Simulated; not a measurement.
# The (111) face of fcc Sr (6-atom slab): surface electronic structure, part 3 of 3

Wanted: the bands by layer, the work function or ionisation potential, and valence spectra of the (111) face of fcc Sr (6-atom slab).

DFT, PBE, plane-wave PAW, default files, scalar-relativistic (the session's first sound run).

So far, work function, upper face (eV): step 3 (relaxation) 2.58; step 4 (layer-resolved bands, DOS and potential) 2.58.

**5. With spin–orbit coupling**

This step: DFT, PBE, plane-wave PAW, default files, with spin-orbit coupling.

Spin–orbit coupling splits and shifts levels of heavy atoms, so the bands are solved again with spinors.

input.yaml reads:

```yaml
crystal:
  lattice:
    - [4.3025326315, 0.0, 0.0]
    - [2.1512663157, 3.7261025595, 0.0]
    - [0.0, 0.0, 33.5650159147]
  atoms:
    - { symbol: Sr, position: [0.0, 0.0, 0.755313024] }
    - { symbol: Sr, position: [0.3333333333, 0.3333333333, 0.6550854992] }
    - { symbol: Sr, position: [0.6666666667, 0.6666666667, 0.55233132] }
    - { symbol: Sr, position: [1.0, 0.0, 0.44766868] }
    - { symbol: Sr, position: [0.3333333333, 0.3333333333, 0.3449145008] }
    - { symbol: Sr, position: [0.6666666667, 0.6666666667, 0.244686976] }
kpoints:
  mp_grid: { grid: [12, 12, 1] }
  band_path:
    path:
      - [0.6666666666667, 0.3333333333333, 0.0]
      - [0.0, 0.0, 0.0]
      - [0.5, 0.0, 0.0]
      - [0.6666666666667, 0.3333333333333, 0.0]
    npoints: 20
scf:
  occupations: { method: fermi_dirac, width: 0.05 }
  n_extra_bands: 36
hamiltonian:
  xc: pbe
  pseudopotentials: { kind: paw_fr }
output:
  forces: true
  write_potential: true
  volumetric_format: []
  fatbands: true
magnetization:
  noncollinear: true
  spin_orbit: true
```

Command:

```sh
$ dft run input.yaml --threads 2 --pin off --max-ram 4096MiB --backend cpu --events-out ev --progress --plain --runs-dir out
```

Numbers of over 12 decimals in the logs are rounded to 6 here.

Output:

```text
[...]
non-collinear run that drives no moment, with spin-orbit: no starting moment large enough to seed its density (crystal.atoms[].spin), no starting occupations that ask for one, no magnetisation constraint and no magnetic field, so the semilocal B_xc is pinned to zero
Crystal: 6 atoms, lattice volume = 538.104 Å³
Basis set: ecut = 420 eV, 10439 PW (Γ), exchange–correlation on 60×60×450 points (8 copies of the dense FFT grid, shifted against one another)
Bands: 96, of which v1, the nominal top of the filled ones, is band 60 counted from 1 (59 counted from 0)
Symmetry: 12 space group operations + 12 with time reversal
[...]
k-points: 19 of 144
Projection manifold: j_resolved (fully-relativistic pseudo-atomic orbitals)
[...]
SCF iter   1: F=—  HF=-21268.904066 eV  |F-HF|=—  |Δ(HF+E_count)|=         —  Δρ=6.64e-3  dr2=8.87e0  dr2_m=0.00e0 (ungated)  ethr=3.10e-3  |M|=0.00e0 ∫|m|=0.00e0 μB  |m|>n=0.0e0 m-floor=0.0e0 τ_xc=0.0e0  β_m=1.00  ⟨swp⟩=13.1  Hψ=6299  notcnv=0  defer=196
[...]
spin=Noncollinear: LDOS preconditioning applied to the charge; magnetization (m_x, m_y, m_z) channels mix plain (no charge-response kernel on spin).
SCF iter   2: F=—  HF=-21269.150052 eV  |F-HF|=—  |Δ(HF+E_count)|=   2.46e-1  Δρ=8.01e-3  dr2=2.76e1  dr2_m=0.00e0 (ungated)  ethr=3.10e-3  |M|=0.00e0 ∫|m|=0.00e0 μB  |m|>n=0.0e0 m-floor=0.0e0 τ_xc=0.0e0  β_m=0.56  ⟨swp⟩=5.9  Hψ=2382  notcnv=0  defer=250  recentre
[...]
SCF iter  10: F=-21268.341488 eV  HF=-21268.341488 eV  |F-HF|=5.17e-10  |Δ(HF+E_count)|=   1.11e-7  Δρ=1.27e-6  dr2=1.60e-8  dr2_m=0.00e0 (ungated)  ethr=1.67e-10  |M|=0.00e0 ∫|m|=0.00e0 μB  |m|>n=0.0e0 m-floor=0.0e0 τ_xc=0.0e0  ⟨swp⟩=26.0  Hψ=10100  notcnv=0
SCF 1 converged in 10 iterations: F = -21268.341488 eV  dr2 = 1.60e-8
[...]
SCF converged after 10 iterations
Magnetization: |M| = 0.0000 μB,  M = (+0.0000, +0.0000, +0.0000) μB
Absolute magnetization: 0.0000 μB (∫|m|)
  site 0: m = (+0.0000, +0.0000, +0.0000) μB, |m| = 0.0000 μB  (R = 1.73 Å)
  site 1: m = (+0.0000, +0.0000, +0.0000) μB, |m| = 0.0000 μB  (R = 1.73 Å)
  site 2: m = (+0.0000, +0.0000, +0.0000) μB, |m| = 0.0000 μB  (R = 1.75 Å)
  site 3: m = (+0.0000, +0.0000, +0.0000) μB, |m| = 0.0000 μB  (R = 1.75 Å)
  site 4: m = (+0.0000, +0.0000, +0.0000) μB, |m| = 0.0000 μB  (R = 1.73 Å)
  site 5: m = (+0.0000, +0.0000, +0.0000) μB, |m| = 0.0000 μB  (R = 1.73 Å)
Free energy (F): -21268.341488 eV
[...]
Internal energy: -21268.273340 eV  (E = F + TS)
E sigma→0 (E₀):  -21268.307414 eV
Entropy (-TS):   -0.068148 eV (-11.358 meV/atom)
Fermi energy:    2.204126 eV
[...]
--- Forces (eV/Å), atoms counted from 1 ---
  atom   1  Sr    -0.00000000    -0.00000000     0.01305602
  atom   2  Sr    -0.00000000    -0.00000000    -0.01057556
  atom   3  Sr     0.00000000     0.00000000    -0.04564800
  atom   4  Sr    -0.00000000    -0.00000000     0.04564800
  atom   5  Sr     0.00000000     0.00000000     0.01057556
  atom   6  Sr     0.00000000     0.00000000    -0.01305602
  max |Σ_I F_I| component: 3.47e-18 eV/Å
--- Band table (eV; the first three rows and the last of 19) ---
  k-point 0: bands = [... 56 lower, 0.3589, 0.3589, 0.8698, 0.8698, 2.3012, 2.3012, 2.4655, 2.4655, ... 32 higher]
  k-point 1: bands = [... 56 lower, 0.4493, 0.4493, 0.9655, 0.9655, 2.3049, 2.3049, 2.4923, 2.4923, ... 32 higher]
  k-point 2: bands = [... 56 lower, 0.7064, 0.7064, 1.2353, 1.2353, 2.3121, 2.3121, 2.5628, 2.5628, ... 32 higher]
  k-point 18: bands = [... 56 lower, 2.1180, 2.1180, 2.1299, 2.1299, 2.2989, 2.2989, 2.3010, 2.3010, ... 32 higher]
```

Wall time 12 min (2 threads of Arm Neoverse V2, shared host); peak memory 3.2 GiB.

This step gave:

```yaml
free_energy: -21268.3415 eV
energy_at_zero_smearing: -21268.3074 eV
smearing_term_ts: 0.06815 eV
fermi_energy: 2.204 eV
work_function_upper_face: 2.584 eV
work_function_lower_face: 2.584 eV
```

Electronic bands along the path, in eV, zero at the Fermi level; # counts the bands kept:

```
point     #7     #8     #9    #10    #11    #12   #13   #14
    K  -0.17  -0.17  -0.09  -0.09  -0.07  -0.07  0.10  0.10
    Γ  -2.44  -2.44  -1.84  -1.84  -1.33  -1.33  0.10  0.10
    M  -0.70  -0.70  -0.65  -0.65  -0.64  -0.64  0.04  0.04
    K  -0.17  -0.17  -0.09  -0.09  -0.07  -0.07  0.10  0.10
```

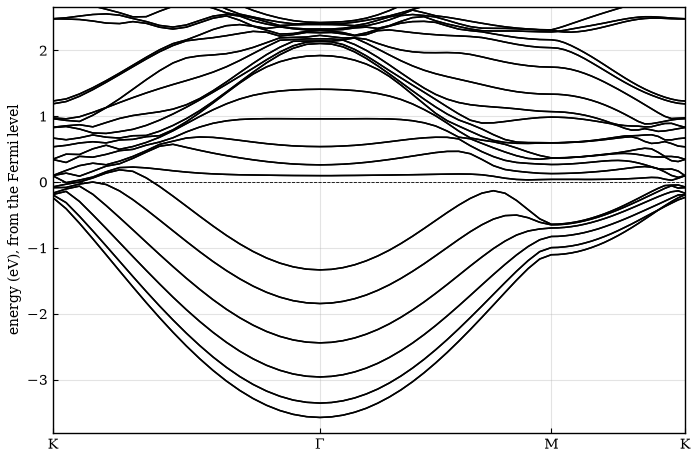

Electronic bands along the path.

The two runs compared:

```
                      quantity  this run  base run  difference
work function, upper face (eV)    2.5841    2.5834      7.0e-4
work function, lower face (eV)    2.5841    2.5834      7.0e-4
```

Of the bands kept, 4 cross the Fermi level on this path (spinor bands, one electron each).

**6. With RPBE**

This step: DFT, RPBE, plane-wave PAW, default files, scalar-relativistic.

The run is repeated with RPBE on the same cell, to see how much the levels hang on the functional.

input.yaml reads:

```yaml
crystal:
  lattice:
    - [4.3025326315, 0.0, 0.0]
    - [2.1512663157, 3.7261025595, 0.0]
    - [0.0, 0.0, 33.5650159147]
  atoms:
    - { symbol: Sr, position: [0.0, 0.0, 0.755313024] }
    - { symbol: Sr, position: [0.3333333333, 0.3333333333, 0.6550854992] }
    - { symbol: Sr, position: [0.6666666667, 0.6666666667, 0.55233132] }
    - { symbol: Sr, position: [1.0, 0.0, 0.44766868] }
    - { symbol: Sr, position: [0.3333333333, 0.3333333333, 0.3449145008] }
    - { symbol: Sr, position: [0.6666666667, 0.6666666667, 0.244686976] }
kpoints:
  mp_grid: { grid: [12, 12, 1] }
scf:
  occupations: { method: fermi_dirac, width: 0.05 }
  n_extra_bands: 18
hamiltonian:
  xc: rpbe
  pseudopotentials: { kind: paw }
output:
  forces: true
  write_potential: true
  volumetric_format: []
  eigenstates:
    kpoints:
      - [-0.33333333, 0.33333333, 0.0]
      - [-0.36666667, 0.31666667, 0.0]
      - [-0.4, 0.3, 0.0]
      - [-0.43333333, 0.28333333, 0.0]
      - [-0.46666667, 0.26666667, 0.0]
      - [0.5, 0.25, 0.0]
      # [... 40 more points ...]
      - [-0.36666667, 0.26666667, 0.0]
      - [-0.35, 0.3, 0.0]
    e_range: [-8.0, 4.0]
    unfold:
      supercell_matrix: [[1, 0, 0], [0, 1, 0], [0, 0, 1]]
      layers:
        axis: 3
        edges: [0.125516, 0.294801, 0.449886, 0.550114, 0.705199, 0.874484]
```

Output:

```text
[...]
Crystal: 6 atoms, lattice volume = 538.104 Å³
Basis set: ecut = 420 eV, 10439 PW (Γ), exchange–correlation on 60×60×450 points (8 copies of the dense FFT grid, shifted against one another)
Bands: 48, of which v1, the nominal top of the filled ones, is band 30 counted from 1 (29 counted from 0)
Symmetry: 12 space group operations
[...]
k-points: 19 of 144
[...]
SCF iter   1: F=—  HF=-21305.604108 eV  |F-HF|=—  |Δ(HF+E_count)|=         —  Δρ=3.06e-3  dr2=3.70e0  ethr=1.77e-3  ⟨swp⟩=13.1  Hψ=6254  notcnv=0  defer=30
[...]
SCF iter   8: F=-21305.536519 eV  HF=-21305.536519 eV  |F-HF|=2.08e-8  |Δ(HF+E_count)|=   1.85e-8  Δρ=9.79e-7  dr2=3.67e-8  ethr=1.67e-10  ⟨swp⟩=23.3  Hψ=8321  notcnv=0
SCF 1 converged in 8 iterations: F = -21305.536519 eV  dr2 = 3.67e-8
[...]
SCF converged after 8 iterations
Free energy (F): -21305.536519 eV
[...]
Internal energy: -21305.465235 eV  (E = F + TS)
E sigma→0 (E₀):  -21305.500877 eV
Entropy (-TS):   -0.071283 eV (-11.881 meV/atom)
Fermi energy:    2.291963 eV
[...]
--- Forces (eV/Å), atoms counted from 1 ---
  atom   1  Sr     0.00000000    -0.00000000     0.08991872
  atom   2  Sr     0.00000000    -0.00000000    -0.01571053
  atom   3  Sr     0.00000000    -0.00000000    -0.04901526
  atom   4  Sr     0.00000000     0.00000000     0.04901526
  atom   5  Sr    -0.00000000     0.00000000     0.01571053
  atom   6  Sr    -0.00000000     0.00000000    -0.08991872
  max |Σ_I F_I| component: 2.78e-17 eV/Å
--- Band table (eV; the first three rows and the last of 19) ---
  k-point 0: bands = [... 26 lower, -0.6487, -0.1313, 0.4653, 0.9846, 2.3714, 2.5510, 2.8393, 3.2697, ... 14 higher]
  k-point 1: bands = [... 26 lower, -0.5561, -0.0409, 0.5549, 1.0791, 2.3762, 2.5790, 2.8648, 3.2737, ... 14 higher]
  k-point 2: bands = [... 26 lower, -0.2876, 0.2195, 0.8097, 1.3454, 2.3873, 2.6535, 2.9336, 3.2690, ... 14 higher]
  k-point 18: bands = [... 26 lower, 2.1055, 2.1454, 2.2086, 2.2086, 2.3881, 2.4081, 2.4081, 2.6621, ... 14 higher]
```

The job ended after 44 s (2 threads; peak memory 0.99 GiB).

This step gave:

| Quantity | Value |
| --- | --- |
| free energy | -21305.5365 eV |
| energy at zero smearing | -21305.5009 eV |
| smearing term TS | 0.07128 eV |
| Fermi energy | 2.292 eV |
| work function, upper face | 2.516 eV |
| work function, lower face | 2.516 eV |

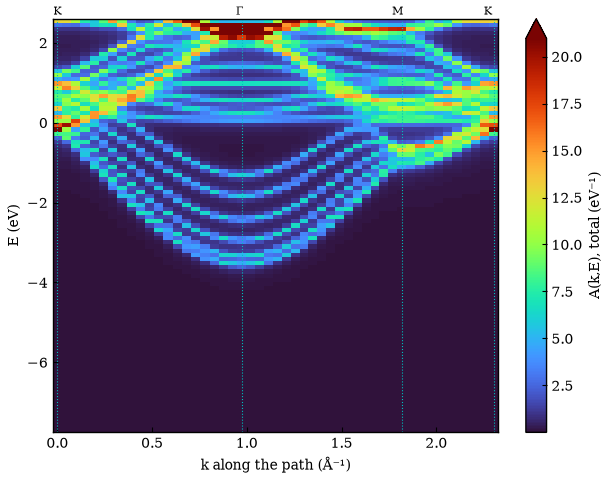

A(k,E), total over k along the path and E. Zero: Fermi level.

Peaks of A(k,E) at the labelled points: for each region the eleven nearest the zero at most, each over 6 % of that point's highest, and the highest may be left out; weight and spread sum the levels within three half widths or 0.3 eV, so near peaks share levels. Peaks of the spectral function, the first 40 of 94 rows:

```
point  weight on  E (eV)  A (1/eV)  weight near the peak  rms spread of levels (eV)
    K      total   -0.18      24.2                     9                       0.13
    K      total    -0.1     20.32                     9                       0.13
    K      total     0.1      20.2                    10                        0.2
    K      total    0.38     14.28                     6                      0.168
    K      total    0.54      9.12                     6                      0.196
    K      total    0.68     9.269                     4                      0.126
    K      total    0.84     15.42                     5                      0.112
    K      total    0.98     15.12                     7                      0.189
    K      total    1.22     11.66                     4                      0.122
    K      total    2.54     13.04                     2                          0
    K        top   -0.16      3.28                 1.232                      0.127
    K        top     0.1     2.808                 1.315                       0.19
    K        top    0.38     1.761                 0.864                      0.183
    K        top    0.54     1.881                 0.977                      0.182
    K        top    0.68     1.806                  0.75                      0.128
    K        top    0.84     2.799                 1.132                      0.114
    K        top    0.98     4.369                 1.897                      0.187
    K        top    1.22     4.325                 1.372                      0.121
    K        top    2.54     3.705                 0.576                          0
    K     middle    -0.2     3.926                 1.225                       0.14
    K     middle     0.1     5.966                 1.573                      0.155
    K     middle    0.36     0.972                  1.14                      0.134
    K     middle    0.54     1.003                 0.911                      0.157
    K     middle    0.68      1.77                 0.816                      0.106
    K     middle    0.84     3.636                 0.924                        0.1
    K     middle    0.98     1.752                 1.012                      0.147
    K     middle    1.24     0.616                  0.29                      0.114
    K     middle    2.54     0.917                 0.132                          0
    Γ      total   -2.42     6.504                     1                          0
    Γ      total   -1.82      6.41                     1                          0
    Γ      total    -1.3     6.355                     1                          0
    Γ      total    0.08     6.989                     2                       0.09
    Γ      total    0.26     7.115                     3                      0.193
    Γ      total    0.54     6.686                     2                      0.144
    Γ      total    0.98     6.701                     1                          0
    Γ      total    1.44     6.686                     1                          0
    Γ      total    1.96     8.428                     6                      0.089
    Γ      total    2.18     30.92                    13                      0.136
    Γ      total    2.36     32.68                    12                      0.104
    Γ        top   -2.42     1.502                 0.232                          0
```

The planar mean, electrostatic potential oscillates, so the rows of the table below give means over windows of 3.43 Å about each position, cut where the curve ends. Its maxima inside the range that stand out by 2 % of the span (Å: eV): 9.8: 1.29, 13.3: 1.43, 16.9: 1.53, 20.3: 1.43, 23.7: 1.29. Its minima: 8.2: -14.7, 11.6: -14.4, 15.1: -14.6, 18.5: -14.6, 21.9: -14.4, 25.4: -14.7.

From the Fermi level. Planar mean, electrostatic potential against z; means over each step:

```
z (Å)  planar mean, electrostatic potential (eV)
 1.72                                       2.52
 5.15                                       2.13
 8.58                                      -4.39
12.01                                      -4.16
15.44                                      -4.16
18.87                                      -4.19
22.30                                      -4.19
25.73                                      -4.36
29.16                                       2.40
32.59                                       2.52
```

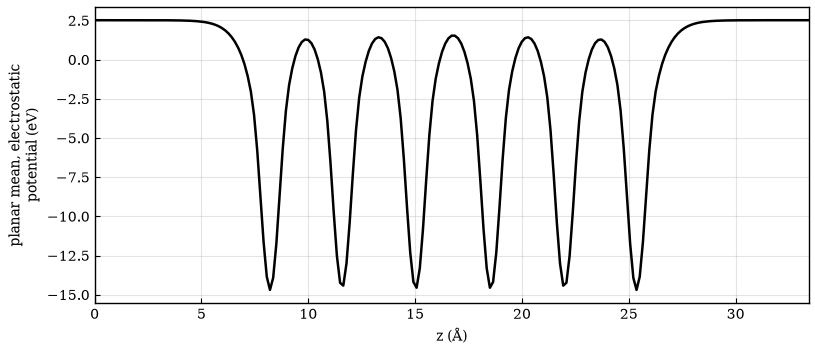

Planar mean, electrostatic potential against z.

Levels are drawn here with a half width of 0.05 eV, so heights of A(k,E) don't compare between steps with other widths.

Side by side:

```
                      quantity  this run  base run  difference
work function, upper face (eV)     2.516    2.5834     -0.0674
work function, lower face (eV)     2.516    2.5834     -0.0674
```

One result that differs is the work function, upper face, 2.52 eV against 2.58 eV.

**7. Spin texture**

This step: DFT, PBE, plane-wave PAW, default files, with spin-orbit coupling.

Spinor states on a small grid round the zone centre. With an inversion centre and no moments every level is a pair of opposite spins, so no net spin is expected.

input.yaml reads:

```yaml
crystal:
  lattice:
    - [4.3025326315, 0.0, 0.0]
    - [2.1512663157, 3.7261025595, 0.0]
    - [0.0, 0.0, 33.5650159147]
  atoms:
    - { symbol: Sr, position: [0.0, 0.0, 0.755313024] }
    - { symbol: Sr, position: [0.3333333333, 0.3333333333, 0.6550854992] }
    - { symbol: Sr, position: [0.6666666667, 0.6666666667, 0.55233132] }
    - { symbol: Sr, position: [1.0, 0.0, 0.44766868] }
    - { symbol: Sr, position: [0.3333333333, 0.3333333333, 0.3449145008] }
    - { symbol: Sr, position: [0.6666666667, 0.6666666667, 0.244686976] }
kpoints:
  mp_grid: { grid: [12, 12, 1] }
  band_path:
    path:
      - [-0.1027154, -0.1403118, 0.0]
      - [-0.0770366, -0.1274724, 0.0]
      - [-0.0513577, -0.114633, 0.0]
      - [-0.0256789, -0.1017936, 0.0]
      - [0.0, -0.0889541, 0.0]
      - [0.0256789, -0.0761147, 0.0]
      # [... 73 more points ...]
      - [0.0770366, 0.1274724, 0.0]
      - [0.1027154, 0.1403118, 0.0]
    npoints: 1
scf:
  occupations: { method: fermi_dirac, width: 0.05 }
  n_extra_bands: 36
hamiltonian:
  xc: pbe
  pseudopotentials: { kind: paw_fr }
output:
  forces: true
  write_potential: true
  volumetric_format: []
  fatbands: true
magnetization:
  noncollinear: true
  spin_orbit: true
```

Output:

```text
[...]
Crystal: 6 atoms, lattice volume = 538.104 Å³
Basis set: ecut = 420 eV, 10439 PW (Γ), exchange–correlation on 60×60×450 points (8 copies of the dense FFT grid, shifted against one another)
Bands: 96, of which v1, the nominal top of the filled ones, is band 60 counted from 1 (59 counted from 0)
Symmetry: 12 space group operations + 12 with time reversal
[...]
k-points: 19 of 144
Projection manifold: j_resolved (fully-relativistic pseudo-atomic orbitals)
[...]
SCF iter   1: F=—  HF=-21268.904066 eV  |F-HF|=—  |Δ(HF+E_count)|=         —  Δρ=6.64e-3  dr2=8.87e0  dr2_m=0.00e0 (ungated)  ethr=3.10e-3  |M|=0.00e0 ∫|m|=0.00e0 μB  |m|>n=0.0e0 m-floor=0.0e0 τ_xc=0.0e0  β_m=1.00  ⟨swp⟩=13.1  Hψ=6299  notcnv=0  defer=196
[...]
SCF iter  10: F=-21268.341488 eV  HF=-21268.341488 eV  |F-HF|=5.17e-10  |Δ(HF+E_count)|=   1.11e-7  Δρ=1.27e-6  dr2=1.60e-8  dr2_m=0.00e0 (ungated)  ethr=1.67e-10  |M|=0.00e0 ∫|m|=0.00e0 μB  |m|>n=0.0e0 m-floor=0.0e0 τ_xc=0.0e0  ⟨swp⟩=26.0  Hψ=10100  notcnv=0
SCF 1 converged in 10 iterations: F = -21268.341488 eV  dr2 = 1.60e-8
[...]
SCF converged after 10 iterations
Magnetization: |M| = 0.0000 μB,  M = (+0.0000, +0.0000, +0.0000) μB
Absolute magnetization: 0.0000 μB (∫|m|)
  site 0: m = (+0.0000, +0.0000, +0.0000) μB, |m| = 0.0000 μB  (R = 1.73 Å)
  site 1: m = (+0.0000, +0.0000, +0.0000) μB, |m| = 0.0000 μB  (R = 1.73 Å)
  site 2: m = (+0.0000, +0.0000, +0.0000) μB, |m| = 0.0000 μB  (R = 1.75 Å)
  site 3: m = (+0.0000, +0.0000, +0.0000) μB, |m| = 0.0000 μB  (R = 1.75 Å)
  site 4: m = (+0.0000, +0.0000, +0.0000) μB, |m| = 0.0000 μB  (R = 1.73 Å)
  site 5: m = (+0.0000, +0.0000, +0.0000) μB, |m| = 0.0000 μB  (R = 1.73 Å)
Free energy (F): -21268.341488 eV
[...]
Internal energy: -21268.273340 eV  (E = F + TS)
E sigma→0 (E₀):  -21268.307414 eV
Entropy (-TS):   -0.068148 eV (-11.358 meV/atom)
Fermi energy:    2.204126 eV
[...]
--- Forces (eV/Å), atoms counted from 1 ---
  atom   1  Sr    -0.00000000    -0.00000000     0.01305602
  atom   2  Sr    -0.00000000    -0.00000000    -0.01057556
  atom   3  Sr     0.00000000     0.00000000    -0.04564800
  atom   4  Sr    -0.00000000    -0.00000000     0.04564800
  atom   5  Sr     0.00000000     0.00000000     0.01057556
  atom   6  Sr     0.00000000     0.00000000    -0.01305602
  max |Σ_I F_I| component: 3.47e-18 eV/Å
--- Band table (eV; the first three rows and the last of 19) ---
  k-point 0: bands = [... 56 lower, 0.3589, 0.3589, 0.8698, 0.8698, 2.3012, 2.3012, 2.4655, 2.4655, ... 32 higher]
  k-point 1: bands = [... 56 lower, 0.4493, 0.4493, 0.9655, 0.9655, 2.3049, 2.3049, 2.4923, 2.4923, ... 32 higher]
  k-point 2: bands = [... 56 lower, 0.7064, 0.7064, 1.2353, 1.2353, 2.3121, 2.3121, 2.5628, 2.5628, ... 32 higher]
  k-point 18: bands = [... 56 lower, 2.1180, 2.1180, 2.1299, 2.1299, 2.2989, 2.2989, 2.3010, 2.3010, ... 32 higher]
```

It took 14 min on 2 threads; peak memory 2.6 GiB; 28 min of CPU time.

Numbers from this step:

```yaml
free_energy: -21268.3415 eV
energy_at_zero_smearing: -21268.3074 eV
smearing_term_ts: 0.06815 eV
fermi_energy: 2.204 eV
work_function_upper_face: 2.584 eV
work_function_lower_face: 2.584 eV
```

The spin that the program lists for each member of a degenerate pair is arbitrary, and the pair's sum vanishes, so no texture is drawn.

**8. Results**

```yaml
work_function: 2.58 eV
```

What this shows: The Fermi level of the (111) face of fcc Sr (6-atom slab) lies 2.58 eV below the vacuum. These regions are too coarse for a count of the upper face's surface states. At 21.2 eV the valence spectrum has its highest listed peak within 10.8 eV at 0.1 eV (Sr 4d*). At 1486.7 eV the valence spectrum has its highest listed peaks within 13 eV at 0.6 eV (Sr 5s) and 1.8 eV (Sr 5s), and the deeper Sr 4p line at 18.6 eV is higher still (without the spin–orbit splitting that a measurement shows). The shell named is the one with most of the intensity, cross sections included, not always the one with most states there. With spin-orbit coupling on, the work function stays within 0.02 eV. With RPBE, the work function moves from 2.58 to 2.52 eV. Small or evenly spaced maxima in the DOS and spectra can be ripples of the k-mesh or the slab's few quantum-well levels.

[Logs are printed without paths, hosts, clocks, repeated set-up lines and the standing remarks that a program may print on its own settings, such as how far it seeks lower states.]

[Hosts, paths, dates, database ids (printed as entryN), source tags and the programs' standing remarks are cut or masked in the printed files.]

[Maps of the electrostatic potential energy from the program leave out the sawtooth potential of an applied field or a dipole correction, so their vacuum need not be flat; work functions include it.]
